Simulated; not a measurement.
# BAsH (doublet): PBE, BLYP, r2SCAN, B97M-V, PBE0, B3LYP, wB97M-V over vertical spin and charge gaps, def2-QZVPP

Aim: run BAsH (doublet) with these functionals over vertical spin and charge gaps, and hold them against the top wave-function level at the same points.

Method: def2-QZVPP, all electrons in the functionals; program: unnamed code, Gaussian basis.

Plan: PBE, BLYP, r2SCAN, B97M-V, PBE0, B3LYP, wB97M-V, at charge 0, doublet; charge 0, quartet; charge 1, singlet; charge 1, triplet.

8 further runs of the same task are left out: 8 set aside as unsound or not needed.

### 1 What is computed

The geometry is a PBE0/def2-TZVP stationary point (not a proven minimum). No spin-orbit coupling is included. The filled d shell of As may be among the frozen orbitals whatever the setting's name suggests; the logs give the count.

3 atoms, charge 0, spin multiplicity 2.

Atoms are counted from 1 here; the program's logs count them from 0.

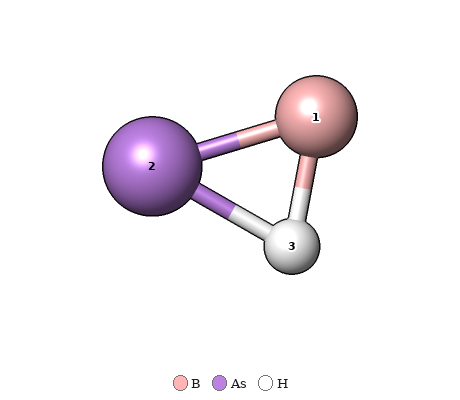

The geometry (boron pink, arsenic purple, hydrogen white); atoms are numbered from 1 in the order of the file.

Coordinates:

```xyz
3

B     0.0000   -0.1421    1.5597
As    0.0000    0.0052   -0.2388
H     0.0000    1.1391    1.0213
```

No dispersion term is added; B97M-V, wB97M-V hold VV10 nonlocal correlation. B3LYP takes the VWN-RPA correlation.

The geometry shown and the zero of energy belong to the point charge 0, doublet. The yardstick, RCCSD(T), and other wave-function levels (R restricted, U unrestricted, valence and pair active spaces) come from earlier runs.

### 2 PBE, charge 0, doublet

File in.yaml:

```yaml
crystal:
  periodic: [false, false, false]
  atoms:
    - {symbol: B, position_ang: [0.000000, -0.142084, 1.559727]}
    - {symbol: As, position_ang: [0.000000, 0.005178, -0.238804]}
    - {symbol: H, position_ang: [0.000000, 1.139061, 1.021286]}
basis:
  gaussian: {orbitals: "def2-QZVPP.json"}
magnetization: {spin_polarized: true, initial_magnetization: 1}
hamiltonian: {xc: {name: PBE}}
output: {orbitals: {seedname: orbitals}}
```

Launch:

```console
$ dft run in.yaml --threads 1 --pin off --events-out ev --progress --plain --max-ram 2393MiB
```

Log, cut to the lines that bear on the results:

```text
Functional definition: PBE
  name "PBE"
  cite "Perdew, Burke & Ernzerhof, Phys. Rev. Lett. 77, 3865 (1996) doi:10.1103/PhysRevLett.77.3865"
  parent pbe
[...]
746 factors; their error is unknown
[...]
mean field -61521.72647163 eV, -2260.8817469085 hartree, gradient 5.2e-5 eV, S^2 0.763210; 3 other end points of the search recorded, 0 dependent functions left out
reference -61521.72650472 eV, -2260.8817481244 hartree; 20, 19 occupied and 156, 157 virtual orbitals, 746 factors
Total energy: -61521.72650472 eV, -2260.8817481244 hartree
```

Wall time 9 s (1 thread of Arm Neoverse V1, shared host); peak memory 0.3 GiB.

From the report: ⟨S²⟩ of the determinant 0.763 (pure doublet: 0.75).

### 3 PBE, charge 0, quartet

Changes to in.yaml since step 2:

```diff
@@ -8,3 +8,3 @@
   gaussian: {orbitals: "def2-QZVPP.json"}
-magnetization: {spin_polarized: true, initial_magnetization: 1}
+magnetization: {spin_polarized: true, initial_magnetization: 3}
 hamiltonian: {xc: {name: PBE}}
```

Same command.

Log, cut to the lines that bear on the results:

```text
Functional definition: PBE
  name "PBE"
  cite "Perdew, Burke & Ernzerhof, Phys. Rev. Lett. 77, 3865 (1996) doi:10.1103/PhysRevLett.77.3865"
  parent pbe
[...]
746 factors; their error is unknown
[...]
mean field -61519.08086140 eV, -2260.7845225258 hartree, gradient 1.1e-5 eV, S^2 3.755339; 7 other end points of the search recorded, 0 dependent functions left out
reference -61519.08089931 eV, -2260.7845239190 hartree; 21, 18 occupied and 155, 158 virtual orbitals, 746 factors
Total energy: -61519.08089931 eV, -2260.7845239190 hartree
```

It took 15 s on 1 thread of Arm Neoverse V1, shared host; peak memory 0.33 GiB.

From the report: ⟨S²⟩ of the determinant 3.755 (pure quartet: 3.75).

From charge 0, doublet: +255.3 kJ/mol.

### 4 PBE, charge 1, singlet

Changes to in.yaml since step 3:

```diff
@@ -8,3 +8,4 @@
   gaussian: {orbitals: "def2-QZVPP.json"}
-magnetization: {spin_polarized: true, initial_magnetization: 3}
+total_charge: 1
+magnetization: {spin_polarized: true, initial_magnetization: 0}
 hamiltonian: {xc: {name: PBE}}
```

Same command.

Log, cut to the lines that bear on the results:

```text
Functional definition: PBE
  name "PBE"
  cite "Perdew, Burke & Ernzerhof, Phys. Rev. Lett. 77, 3865 (1996) doi:10.1103/PhysRevLett.77.3865"
  parent pbe
[...]
746 factors; their error is unknown
[...]
mean field -61512.25794381 eV, -2260.5337849292 hartree, gradient 9.7e-6 eV, S^2 0.680255; 12 other end points of the search recorded, 0 dependent functions left out
reference -61512.25798085 eV, -2260.5337862903 hartree; 19, 19 occupied and 157, 157 virtual orbitals, 746 factors
Total energy: -61512.25798085 eV, -2260.5337862903 hartree
```

It took 38 s on 1 thread of Arm Neoverse V1, shared host; peak memory 0.39 GiB.

From the report: ⟨S²⟩ of the determinant 0.680 (pure singlet: 0.00). The determinant is far from a pure spin state, so its energy mixes those of several spin states (harmless only where they are near-degenerate, as at dissociation).

From charge 0, doublet: +913.6 kJ/mol.

### 5 PBE, charge 1, triplet

Changes to in.yaml since step 4:

```diff
@@ -9,3 +9,3 @@
 total_charge: 1
-magnetization: {spin_polarized: true, initial_magnetization: 0}
+magnetization: {spin_polarized: true, initial_magnetization: 2}
 hamiltonian: {xc: {name: PBE}}
```

Same command.

Log, cut to the lines that bear on the results:

```text
Functional definition: PBE
  name "PBE"
  cite "Perdew, Burke & Ernzerhof, Phys. Rev. Lett. 77, 3865 (1996) doi:10.1103/PhysRevLett.77.3865"
  parent pbe
[...]
746 factors; their error is unknown
[...]
mean field -61512.37418955 eV, -2260.5380568814 hartree, gradient 8.8e-5 eV, S^2 2.005226; 0 other end points of the search recorded, 0 dependent functions left out
reference -61512.37422942 eV, -2260.5380583464 hartree; 20, 18 occupied and 156, 158 virtual orbitals, 746 factors
Total energy: -61512.37422942 eV, -2260.5380583464 hartree
```

Run time: 4 s. Hardware: 1 thread of Arm Neoverse V1, shared host.

From the report: ⟨S²⟩ of the determinant 2.005 (pure triplet: 2.00).

From charge 0, doublet: +902.4 kJ/mol.

### 6 BLYP, charge 0, doublet

Changes to in.yaml since step 5:

```diff
@@ -8,5 +8,3 @@
   gaussian: {orbitals: "def2-QZVPP.json"}
-total_charge: 1
-magnetization: {spin_polarized: true, initial_magnetization: 2}
-hamiltonian: {xc: {name: PBE}}
-output: {orbitals: {seedname: orbitals}}
+magnetization: {spin_polarized: true, initial_magnetization: 1}
+hamiltonian: {xc: {name: BLYP}}
```

The command is unchanged.

Log, cut to the lines that bear on the results:

```text
Functional definition: BLYP
  name "BLYP"
  cite "Becke, Phys. Rev. A 38, 3098 (1988) doi:10.1103/PhysRevA.38.3098"
  cite "Lee, Yang & Parr, Phys. Rev. B 37, 785 (1988) doi:10.1103/PhysRevB.37.785"
[...]
746 factors; their error is unknown
[...]
mean field -61533.06706302 eV, -2261.2985059551 hartree, gradient 5.6e-5 eV, S^2 0.757974; 3 other end points of the search recorded, 0 dependent functions left out
reference -61533.06731188 eV, -2261.2985151004 hartree; 20, 19 occupied and 156, 157 virtual orbitals, 746 factors
Total energy: -61533.06731188 eV, -2261.2985151004 hartree
```

It took 11 s on 1 thread of Arm Neoverse V1, shared host; peak memory 0.3 GiB.

From the report: ⟨S²⟩ of the determinant 0.758 (pure doublet: 0.75).

### 7 BLYP, charge 0, quartet

Changes to in.yaml since step 6:

```diff
@@ -8,3 +8,3 @@
   gaussian: {orbitals: "def2-QZVPP.json"}
-magnetization: {spin_polarized: true, initial_magnetization: 1}
+magnetization: {spin_polarized: true, initial_magnetization: 3}
 hamiltonian: {xc: {name: BLYP}}
```

Same command.

Log, cut to the lines that bear on the results:

```text
Functional definition: BLYP
  name "BLYP"
  cite "Becke, Phys. Rev. A 38, 3098 (1988) doi:10.1103/PhysRevA.38.3098"
  cite "Lee, Yang & Parr, Phys. Rev. B 37, 785 (1988) doi:10.1103/PhysRevB.37.785"
[...]
746 factors; their error is unknown
[...]
mean field -61530.34067985 eV, -2261.1983132215 hartree, gradient 1.2e-5 eV, S^2 3.754109; 7 other end points of the search recorded, 0 dependent functions left out
reference -61530.34093516 eV, -2261.1983226042 hartree; 21, 18 occupied and 155, 158 virtual orbitals, 746 factors
Total energy: -61530.34093516 eV, -2261.1983226042 hartree
```

Wall time 18 s (1 thread of Arm Neoverse V1, shared host); peak memory 0.32 GiB.

From the report: ⟨S²⟩ of the determinant 3.754 (pure quartet: 3.75).

From charge 0, doublet: +263.1 kJ/mol.

### 8 BLYP, charge 1, singlet

Changes to in.yaml since step 7:

```diff
@@ -8,3 +8,4 @@
   gaussian: {orbitals: "def2-QZVPP.json"}
-magnetization: {spin_polarized: true, initial_magnetization: 3}
+total_charge: 1
+magnetization: {spin_polarized: true, initial_magnetization: 0}
 hamiltonian: {xc: {name: BLYP}}
```

Launched as before.

Log, cut to the lines that bear on the results:

```text
Functional definition: BLYP
  name "BLYP"
  cite "Becke, Phys. Rev. A 38, 3098 (1988) doi:10.1103/PhysRevA.38.3098"
  cite "Lee, Yang & Parr, Phys. Rev. B 37, 785 (1988) doi:10.1103/PhysRevB.37.785"
[...]
746 factors; their error is unknown
[...]
mean field -61523.77926024 eV, -2260.9571854985 hartree, gradient 5.3e-6 eV, S^2 0.677144; 12 other end points of the search recorded, 0 dependent functions left out
reference -61523.77952370 eV, -2260.9571951803 hartree; 19, 19 occupied and 157, 157 virtual orbitals, 746 factors
Total energy: -61523.77952370 eV, -2260.9571951803 hartree
```

It took 42 s on 1 thread of Arm Neoverse V1, shared host; peak memory 0.39 GiB.

From the report: ⟨S²⟩ of the determinant 0.677 (pure singlet: 0.00). The determinant is far from a pure spin state, so its energy mixes those of several spin states (harmless only where they are near-degenerate, as at dissociation).

From charge 0, doublet: +896.1 kJ/mol.

### 9 BLYP, charge 1, triplet

Changes to in.yaml since step 8:

```diff
@@ -9,3 +9,3 @@
 total_charge: 1
-magnetization: {spin_polarized: true, initial_magnetization: 0}
+magnetization: {spin_polarized: true, initial_magnetization: 2}
 hamiltonian: {xc: {name: BLYP}}
```

Same command.

Log, cut to the lines that bear on the results:

```text
Functional definition: BLYP
  name "BLYP"
  cite "Becke, Phys. Rev. A 38, 3098 (1988) doi:10.1103/PhysRevA.38.3098"
  cite "Lee, Yang & Parr, Phys. Rev. B 37, 785 (1988) doi:10.1103/PhysRevB.37.785"
[...]
746 factors; their error is unknown
[...]
mean field -61523.83968429 eV, -2260.9594060413 hartree, gradient 4.6e-5 eV, S^2 2.003717; 0 other end points of the search recorded, 0 dependent functions left out
reference -61523.83995226 eV, -2260.9594158889 hartree; 20, 18 occupied and 156, 158 virtual orbitals, 746 factors
Total energy: -61523.83995226 eV, -2260.9594158889 hartree
```

Wall time 4.9 s (1 thread of Arm Neoverse V1, shared host).

From the report: ⟨S²⟩ of the determinant 2.004 (pure triplet: 2.00).

From charge 0, doublet: +890.3 kJ/mol.

### 10 r2SCAN, charge 0, doublet

Changes to in.yaml since step 9:

```diff
@@ -8,4 +8,3 @@
   gaussian: {orbitals: "def2-QZVPP.json"}
-total_charge: 1
-magnetization: {spin_polarized: true, initial_magnetization: 2}
-hamiltonian: {xc: {name: BLYP}}
+magnetization: {spin_polarized: true, initial_magnetization: 1}
+hamiltonian: {xc: {name: r2SCAN}}
```

The command is unchanged.

Log, cut to the lines that bear on the results:

```text
Functional definition: r2SCAN
  name "r2SCAN"
  cite "Furness, Kaplan, Ning, Perdew & Sun, J. Phys. Chem. Lett. 11, 8208 (2020) doi:10.1021/acs.jpclett.0c02405"
  cite "Furness, Kaplan, Ning, Perdew & Sun, J. Phys. Chem. Lett. 11, 9248 (2020) doi:10.1021/acs.jpclett.0c03077"
  parent r2scan
[...]
746 factors; their error is unknown
[...]
mean field -61531.20034795 eV, -2261.2299054415 hartree, gradient 7.8e-5 eV, S^2 0.776048; 0 other end points of the search recorded, 0 dependent functions left out
reference -61531.20036242 eV, -2261.2299059734 hartree; 20, 19 occupied and 156, 157 virtual orbitals, 746 factors
Total energy: -61531.20036242 eV, -2261.2299059734 hartree
```

Run time: 11 s. Hardware: 1 thread of Arm Neoverse V1, shared host; peak memory 0.32 GiB.

From the report: ⟨S²⟩ of the determinant 0.776 (pure doublet: 0.75).

### 11 r2SCAN, charge 0, quartet

Changes to in.yaml since step 10:

```diff
@@ -8,3 +8,3 @@
   gaussian: {orbitals: "def2-QZVPP.json"}
-magnetization: {spin_polarized: true, initial_magnetization: 1}
+magnetization: {spin_polarized: true, initial_magnetization: 3}
 hamiltonian: {xc: {name: r2SCAN}}
```

Same command.

Log, cut to the lines that bear on the results:

```text
Functional definition: r2SCAN
  name "r2SCAN"
  cite "Furness, Kaplan, Ning, Perdew & Sun, J. Phys. Chem. Lett. 11, 8208 (2020) doi:10.1021/acs.jpclett.0c02405"
  cite "Furness, Kaplan, Ning, Perdew & Sun, J. Phys. Chem. Lett. 11, 9248 (2020) doi:10.1021/acs.jpclett.0c03077"
  parent r2scan
[...]
746 factors; their error is unknown
[...]
mean field -61528.64711045 eV, -2261.1360756941 hartree, gradient 3.0e-6 eV, S^2 3.761154; 4 other end points of the search recorded, 0 dependent functions left out
reference -61528.64712613 eV, -2261.1360762703 hartree; 21, 18 occupied and 155, 158 virtual orbitals, 746 factors
Total energy: -61528.64712613 eV, -2261.1360762703 hartree
```

It took 31 s on 1 thread of Arm Neoverse V1, shared host; peak memory 0.38 GiB.

From the report: ⟨S²⟩ of the determinant 3.761 (pure quartet: 3.75).

From charge 0, doublet: +246.3 kJ/mol.

### 12 r2SCAN, charge 1, singlet

Changes to in.yaml since step 11:

```diff
@@ -8,3 +8,4 @@
   gaussian: {orbitals: "def2-QZVPP.json"}
-magnetization: {spin_polarized: true, initial_magnetization: 3}
+total_charge: 1
+magnetization: {spin_polarized: true, initial_magnetization: 0}
 hamiltonian: {xc: {name: r2SCAN}}
```

Same command.

Log, cut to the lines that bear on the results:

```text
Functional definition: r2SCAN
  name "r2SCAN"
  cite "Furness, Kaplan, Ning, Perdew & Sun, J. Phys. Chem. Lett. 11, 8208 (2020) doi:10.1021/acs.jpclett.0c02405"
  cite "Furness, Kaplan, Ning, Perdew & Sun, J. Phys. Chem. Lett. 11, 9248 (2020) doi:10.1021/acs.jpclett.0c03077"
  parent r2scan
[...]
746 factors; their error is unknown
[...]
mean field -61521.72083781 eV, -2260.8815398693 hartree, gradient 5.7e-6 eV, S^2 1.019931; 8 other end points of the search recorded, 0 dependent functions left out
reference -61521.72085192 eV, -2260.8815403880 hartree; 19, 19 occupied and 157, 157 virtual orbitals, 746 factors
Total energy: -61521.72085192 eV, -2260.8815403880 hartree
```

Run time: 84 s. Hardware: 1 thread of Arm Neoverse V1, shared host; peak memory 0.39 GiB.

From the report: ⟨S²⟩ of the determinant 1.020 (pure singlet: 0.00). The determinant is far from a pure spin state, so its energy mixes those of several spin states (harmless only where they are near-degenerate, as at dissociation).

From charge 0, doublet: +914.6 kJ/mol.

### 13 r2SCAN, charge 1, triplet

Changes to in.yaml since step 12:

```diff
@@ -9,3 +9,3 @@
 total_charge: 1
-magnetization: {spin_polarized: true, initial_magnetization: 0}
+magnetization: {spin_polarized: true, initial_magnetization: 2}
 hamiltonian: {xc: {name: r2SCAN}}
```

Launched as before.

Log, cut to the lines that bear on the results:

```text
Functional definition: r2SCAN
  name "r2SCAN"
  cite "Furness, Kaplan, Ning, Perdew & Sun, J. Phys. Chem. Lett. 11, 8208 (2020) doi:10.1021/acs.jpclett.0c02405"
  cite "Furness, Kaplan, Ning, Perdew & Sun, J. Phys. Chem. Lett. 11, 9248 (2020) doi:10.1021/acs.jpclett.0c03077"
  parent r2scan
[...]
746 factors; their error is unknown
[...]
mean field -61521.87423812 eV, -2260.8871772269 hartree, gradient 5.5e-5 eV, S^2 2.010853; 0 other end points of the search recorded, 0 dependent functions left out
reference -61521.87425242 eV, -2260.8871777523 hartree; 20, 18 occupied and 156, 158 virtual orbitals, 746 factors
Total energy: -61521.87425242 eV, -2260.8871777523 hartree
```

Run time: 11 s. Hardware: 1 thread of Arm Neoverse V1, shared host; peak memory 0.32 GiB.

From the report: ⟨S²⟩ of the determinant 2.011 (pure triplet: 2.00).

From charge 0, doublet: +899.8 kJ/mol.

### 14 B97M-V, charge 0, doublet

Changes to in.yaml since step 13:

```diff
@@ -8,4 +8,3 @@
   gaussian: {orbitals: "def2-QZVPP.json"}
-total_charge: 1
-magnetization: {spin_polarized: true, initial_magnetization: 2}
-hamiltonian: {xc: {name: r2SCAN}}
+magnetization: {spin_polarized: true, initial_magnetization: 1}
+hamiltonian: {xc: {name: B97M-V}}
```

Same command.

Log, cut to the lines that bear on the results:

```text
Functional definition: B97M-V
  name "B97M-V"
  cite "Mardirossian & Head-Gordon, J. Chem. Phys. 142, 074111 (2015) doi:10.1063/1.4907719"
  cite "Becke, J. Chem. Phys. 107, 8554 (1997) doi:10.1063/1.475007"
  cite "Vydrov & Van Voorhis, J. Chem. Phys. 133, 244103 (2010) doi:10.1063/1.3521275"
  # Of w^i u^j: cxij and so on, Table III.
[...]
  gx(w, u) = cx00 + cx01*u + cx02*u^2 + (cx10 + cx11*u)*w
[...]
  gos(w, u) = cos00 + cos01*u + cos03*u^3 + cos10*w + cos32*w^3*u^2
[...]
      + integral(e_c_pw_mod_opposite_spin*gos(b97_w_opposite, b97_u_opposite)) + vv10(b, c)
746 factors; their error is unknown
[...]
mean field -61520.79655885 eV, -2260.8475732440 hartree, gradient 5.4e-5 eV, S^2 0.777714; 0 other end points of the search recorded, 0 dependent functions left out
reference -61520.79660816 eV, -2260.8475750563 hartree; 20, 19 occupied and 156, 157 virtual orbitals, 746 factors
Total energy: -61520.79660816 eV, -2260.8475750563 hartree
```

Run time: 18 s. Hardware: 1 thread of Arm Neoverse V1, shared host; peak memory 0.37 GiB.

From the report: ⟨S²⟩ of the determinant 0.778 (pure doublet: 0.75).

### 15 B97M-V, charge 0, quartet

Changes to in.yaml since step 14:

```diff
@@ -8,3 +8,3 @@
   gaussian: {orbitals: "def2-QZVPP.json"}
-magnetization: {spin_polarized: true, initial_magnetization: 1}
+magnetization: {spin_polarized: true, initial_magnetization: 3}
 hamiltonian: {xc: {name: B97M-V}}
```

Launched as before.

Log, cut to the lines that bear on the results:

```text
Functional definition: B97M-V
  name "B97M-V"
  cite "Mardirossian & Head-Gordon, J. Chem. Phys. 142, 074111 (2015) doi:10.1063/1.4907719"
  cite "Becke, J. Chem. Phys. 107, 8554 (1997) doi:10.1063/1.475007"
  cite "Vydrov & Van Voorhis, J. Chem. Phys. 133, 244103 (2010) doi:10.1063/1.3521275"
  # Of w^i u^j: cxij and so on, Table III.
[...]
  gx(w, u) = cx00 + cx01*u + cx02*u^2 + (cx10 + cx11*u)*w
[...]
  gos(w, u) = cos00 + cos01*u + cos03*u^3 + cos10*w + cos32*w^3*u^2
[...]
      + integral(e_c_pw_mod_opposite_spin*gos(b97_w_opposite, b97_u_opposite)) + vv10(b, c)
746 factors; their error is unknown
[...]
mean field -61518.26369484 eV, -2260.7544922086 hartree, gradient 9.6e-6 eV, S^2 3.758834; 4 other end points of the search recorded, 0 dependent functions left out
reference -61518.26374897 eV, -2260.7544941980 hartree; 21, 18 occupied and 155, 158 virtual orbitals, 746 factors
Total energy: -61518.26374897 eV, -2260.7544941980 hartree
```

Wall time 41 s (1 thread of Arm Neoverse V1, shared host); peak memory 0.4 GiB.

From the report: ⟨S²⟩ of the determinant 3.759 (pure quartet: 3.75).

From charge 0, doublet: +244.4 kJ/mol.

### 16 B97M-V, charge 1, singlet

Changes to in.yaml since step 15:

```diff
@@ -8,3 +8,4 @@
   gaussian: {orbitals: "def2-QZVPP.json"}
-magnetization: {spin_polarized: true, initial_magnetization: 3}
+total_charge: 1
+magnetization: {spin_polarized: true, initial_magnetization: 0}
 hamiltonian: {xc: {name: B97M-V}}
```

The command is unchanged.

Log, cut to the lines that bear on the results:

```text
Functional definition: B97M-V
  name "B97M-V"
  cite "Mardirossian & Head-Gordon, J. Chem. Phys. 142, 074111 (2015) doi:10.1063/1.4907719"
  cite "Becke, J. Chem. Phys. 107, 8554 (1997) doi:10.1063/1.475007"
  cite "Vydrov & Van Voorhis, J. Chem. Phys. 133, 244103 (2010) doi:10.1063/1.3521275"
  # Of w^i u^j: cxij and so on, Table III.
[...]
  gx(w, u) = cx00 + cx01*u + cx02*u^2 + (cx10 + cx11*u)*w
[...]
  gos(w, u) = cos00 + cos01*u + cos03*u^3 + cos10*w + cos32*w^3*u^2
[...]
      + integral(e_c_pw_mod_opposite_spin*gos(b97_w_opposite, b97_u_opposite)) + vv10(b, c)
746 factors; their error is unknown
[...]
mean field -61511.37296465 eV, -2260.5012625450 hartree, gradient 8.6e-6 eV, S^2 0.833576; 12 other end points of the search recorded, 0 dependent functions left out
reference -61511.37301851 eV, -2260.5012645242 hartree; 19, 19 occupied and 157, 157 virtual orbitals, 746 factors
Total energy: -61511.37301851 eV, -2260.5012645242 hartree
```

Wall time 3.2 min (1 thread of Arm Neoverse V1, shared host); peak memory 0.46 GiB.

From the report: ⟨S²⟩ of the determinant 0.834 (pure singlet: 0.00). The determinant is far from a pure spin state, so its energy mixes those of several spin states (harmless only where they are near-degenerate, as at dissociation).

From charge 0, doublet: +909.2 kJ/mol.

### 17 B97M-V, charge 1, triplet

Changes to in.yaml since step 16:

```diff
@@ -9,3 +9,3 @@
 total_charge: 1
-magnetization: {spin_polarized: true, initial_magnetization: 0}
+magnetization: {spin_polarized: true, initial_magnetization: 2}
 hamiltonian: {xc: {name: B97M-V}}
```

Same command.

Log, cut to the lines that bear on the results:

```text
Functional definition: B97M-V
  name "B97M-V"
  cite "Mardirossian & Head-Gordon, J. Chem. Phys. 142, 074111 (2015) doi:10.1063/1.4907719"
  cite "Becke, J. Chem. Phys. 107, 8554 (1997) doi:10.1063/1.475007"
  cite "Vydrov & Van Voorhis, J. Chem. Phys. 133, 244103 (2010) doi:10.1063/1.3521275"
  # Of w^i u^j: cxij and so on, Table III.
[...]
  gx(w, u) = cx00 + cx01*u + cx02*u^2 + (cx10 + cx11*u)*w
[...]
  gos(w, u) = cos00 + cos01*u + cos03*u^3 + cos10*w + cos32*w^3*u^2
[...]
      + integral(e_c_pw_mod_opposite_spin*gos(b97_w_opposite, b97_u_opposite)) + vv10(b, c)
746 factors; their error is unknown
[...]
mean field -61511.56015230 eV, -2260.5081415641 hartree, gradient 2.2e-5 eV, S^2 2.009695; 0 other end points of the search recorded, 0 dependent functions left out
reference -61511.56020840 eV, -2260.5081436258 hartree; 20, 18 occupied and 156, 158 virtual orbitals, 746 factors
Total energy: -61511.56020840 eV, -2260.5081436258 hartree
```

It took 17 s on 1 thread of Arm Neoverse V1, shared host; peak memory 0.27 GiB.

From the report: ⟨S²⟩ of the determinant 2.010 (pure triplet: 2.00).

From charge 0, doublet: +891.2 kJ/mol.

[end of part 1 of 2]
